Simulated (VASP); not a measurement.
## MoPbO4 (Wulfenite): pressure against volume, fitted and tested on a withheld row

System: MoPbO4 (Wulfenite), 2 Mo, 2 Pb and 8 O in the cell, space group I4_1/a. From the study “MoPbO4 (Wulfenite) with r2SCAN: from relaxation to properties”.

Method: r2SCAN; plane waves and PAW (Mo_sv, Pb_d, O) (VASP 6.6.1). Settings shared by all rows: PAW datasets (Mo_sv, Pb_d, O), PAW release PBE 64, 5×5×5 k-mesh, ENCUT 520 eV, ISMEAR 0, SIGMA 0.05 eV. Spin-orbit coupling is left out, and with elements this heavy it would split and shift bands near the edges, and it can change the kind of a small gap. No search among competing phases was made, and a listed structure need not be the one stable at ambient conditions. All values are for a static lattice at zero temperature.

Each row is one run; the cell is scaled evenly and the fractional positions agree within 0.0002.

Computed values, one withheld:

| volume (Å³/atom) | pressure (GPa) |
| --- | --- |
| 14.065 | ? |
| 14.364 | 7.24 |
| 14.664 | 3.44 |
| 14.963 | 0.02 |
| 15.262 | -3.05 |
| 15.561 | -5.82 |
| 15.861 | -8.32 |

**Question.** What pressure should the row at volume = 14.065 Å³/atom hold? Fit a suitable law to the other rows.

**Law.** The bulk modulus is B = −dP/d ln V, and it changes with volume, so the pressure is fitted as a parabola in u = ln(V/14.963). In symbols, P = c0 + c1 u + c2 u², with pressure in GPa.

**Fit.** Least squares on 6 rows gives c0 = 0.028774, c1 = -162.648 and c2 = 335.196.

| volume (Å³/atom) | u | computed | fit | computed − fit |
| --- | --- | --- | --- | --- |
| 14.364 | -0.040855 | 7.24 | 7.233 | 0.007 |
| 14.664 | -0.020185 | 3.44 | 3.448 | -0.008 |
| 14.963 | 0 | 0.02 | 0.029 | -0.009 |
| 15.262 | 0.019786 | -3.05 | -3.058 | 0.008 |
| 15.561 | 0.039187 | -5.82 | -5.830 | 0.010 |
| 15.861 | 0.058283 | -8.32 | -8.312 | -0.008 |

At V = 14.963, where u = 0, the slope gives B = −dP/d ln V = 163 GPa. The fit crosses zero pressure at u = 1.8e-4, V = 14.97 Å³/atom.

Shape and fractional positions are held, so this modulus can lie above that of a cell free to relax.

**Prediction.** At volume = 14.065 Å³/atom, u = -0.061891, so the law predicts 11.379 GPa. The computed value is 11.45 GPa, 0.071 above the prediction (0.6 % of it). The row lies beyond the fitted rows, so this is an extrapolation. The miss is 8.4 times the rms residual of the fit, 0.008.

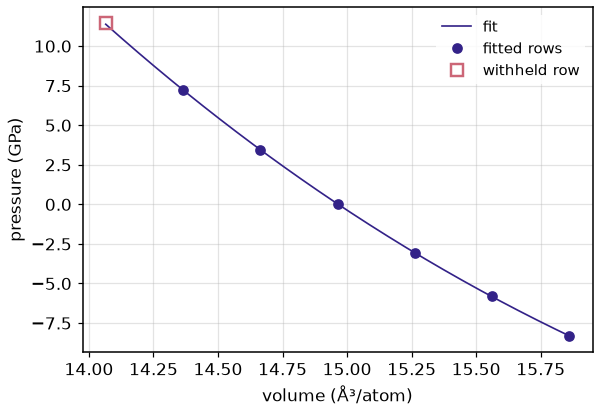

The rows, the fitted law and the withheld row.

Wall times in the study that this comes from, which may hold more runs than are used here (VASP, SCF, r2SCAN, MoPbO4, 12 atoms, k-mesh 5×5×5, cutoff 520 eV): 7 runs, 2 to 3.5 min each, on 8 MPI ranks of Intel Xeon Platinum 8488C (Sapphire Rapids), shared host.

[Hosts, paths, dates, database ids (printed as entryN), source tags and the programs' standing remarks are cut or masked in the printed files.]

[A measured line is paired with the nearest computed mode of its activity, which favours agreement.]

[In band tables of VASP the shares of atoms and orbitals are scaled to a sum of 1 inside the atoms' spheres.]
